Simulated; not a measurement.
# Refractive index and extinction of HfS₂

HfS₂, trigonal, space group P3̄m1 (No. 164), with a = 3.635 Å and c = 5.855 Å. The run used PBEsol, from independent transitions between the bands, on a mesh of 12 × 12 × 6 k-points with the bands interpolated in between, with Gaussian lines of 0.17 eV full width. The curves follow from the dielectric function for the field across the optic axis.

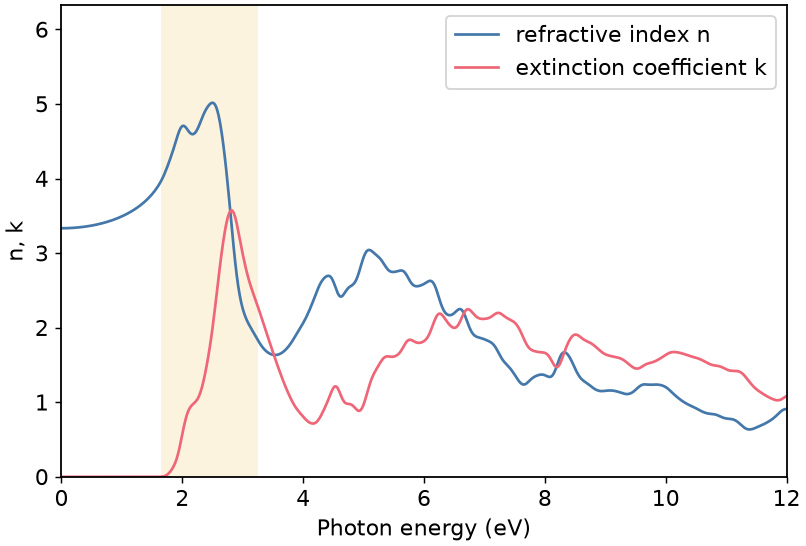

Far below the gap n is 3.33, and at 1 eV it has grown to 3.49. The smallest vertical gap is 1.80 eV. k, which sets how fast the wave dies away, is largest at 2.8 eV (3.57). Past its maximum n falls steeply while k is large: the anomalous dispersion of a strong absorption band. Visible light is shaded.

Excitons are missing, so measured absorption is stronger near its onset. Local fields are left out too. The smallest gap of all, 1.06 eV, is indirect; the weak absorption that sets in there needs phonons and is missing here. Two errors of the gap work against each other: PBEsol as a rule makes it too small, and leaving out spin–orbit coupling, which is sizeable for Hf, as a rule makes it too large.

Unless a measurement is named, the values are calculated.

The run (SCF, optical response and bands, PBEsol, HfS2, 3 atoms, k-mesh 7×7×4, cutoff 420 eV, dense mesh 12×12×6) took 39 s on 4 threads of Arm Neoverse V2, shared host.
